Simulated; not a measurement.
# Reflectivity of RuS₂

RuS₂ in the cubic space group Pa3̄, a = 5.611 Å. The program computed the response with PBE, for independent particles, on a mesh of 4 × 4 × 4 k-points, with Gaussian lines of 0.25 eV full width. The curve follows from the dielectric function.

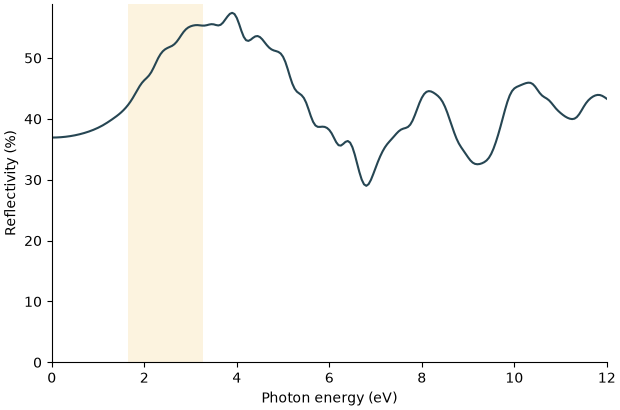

At normal incidence a surface in air reflects 36.9 % of light far below the gap, as long as the ions hold still. In the range shown reflectivity peaks at 3.9 eV with 57 %. Visible light is shaded.

Small bumps, above all near the onset, can be left over from the k-mesh. Local fields are left out. The smallest gap of all, 0.75 eV on the mesh, is indirect; the weak absorption that sets in there needs phonons and is missing here. PBE as a rule gives too small gaps, so direct absorption probably starts at a higher energy in the real crystal.

Measured cost: 67 s on 4 threads of Arm Neoverse V1, shared host (SCF and optical response, PBE, RuS2, 12 atoms, k-mesh 4×4×4, cutoff 420 eV, dense mesh 4×4×4).
